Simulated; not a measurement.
# Electron bands of Bi₂Te₃

Tellurobismuthite (Bi₂Te₃), trigonal, space group R3̄m (No. 166), with a = 4.386 Å and c = 30.497 Å. These bands were calculated with the r²SCAN functional and spin–orbit coupling (a plane-wave cutoff of 500 eV and 9 × 9 × 9 k-points). Dots are the computed points. Zero is the top of the valence band.

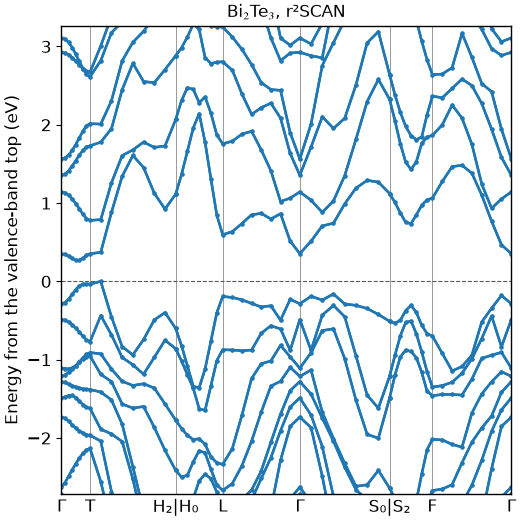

On the lines shown, the highest filled state is between T and H₂ (about 13 % of the way from T), the lowest empty one between T and Γ (about 38 % of the way from T). That makes an indirect gap of 0.27 eV. Vertical transitions start at 0.32 eV, between T and Γ (about 38 % of the way from T).

| point | highest filled (eV) | lowest empty (eV) | difference (eV) |
| --- | --- | --- | --- |
| Γ | −0.29 | 0.35 | 0.64 |
| T | −0.04 | 0.35 | 0.39 |
| H₂ | −0.60 | 1.11 | 1.72 |
| H₀ | −0.60 | 1.11 | 1.72 |
| L | −0.19 | 0.60 | 0.79 |
| S₀ | −0.51 | 1.12 | 1.63 |
| S₂ | −0.51 | 1.12 | 1.63 |
| F | −0.70 | 1.06 | 1.76 |

Run times and hardware (r2SCAN, spin-orbit, Bi2Te3, 5 atoms, k-mesh 9×9×9, cutoff 500 eV), all on 4 threads of Arm Neoverse V2, shared host:

| run | dense mesh | wall time |
| --- | --- | --- |
| SCF | – | 3.1 min |
| SCF, dense-mesh levels and bands, from a saved state | 12×12×12 | 12 min |
